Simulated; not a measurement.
# The band structure of SrGeO₃

SrGeO₃, cubic, space group Pm3̄m (No. 221), with a = 3.804 Å. These bands were computed with LDA (a plane-wave cutoff of 420 eV and 6 × 6 × 6 k-points). Dots are the computed points. Zero is the top of the valence band.

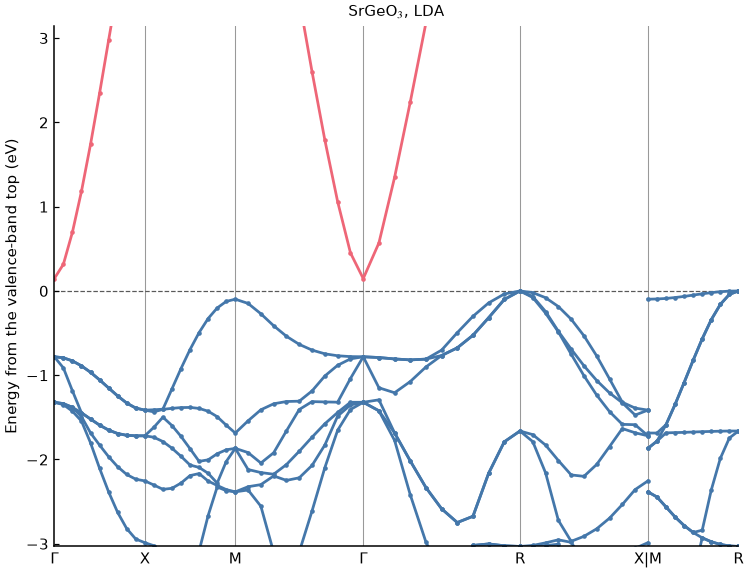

On the lines shown, the highest filled state is at R, the lowest empty one at Γ. That makes an indirect gap of 0.15 eV. Vertical transitions start at 0.93 eV, at Γ. Gaps from LDA tend to fall short of measured ones, often by a third or more. Spin–orbit coupling isn't included.

| point | highest filled (eV) | lowest empty (eV) | difference (eV) |
| --- | --- | --- | --- |
| Γ | −0.78 | 0.15 | 0.93 |
| X | −1.41 | 4.70 | 6.11 |
| M | −0.10 | 7.30 | 7.40 |
| R | 0.00 | 6.02 | 6.02 |

Some of these levels lie outside the frame of the plot.

Measured cost: 45 s on 4 threads of Intel Xeon at 2.50GHz (Skylake/Cascade Lake), shared host (SCF, optical response and bands, LDA, SrGeO3, 5 atoms, k-mesh 6×6×6, cutoff 420 eV, dense mesh 8×8×8).
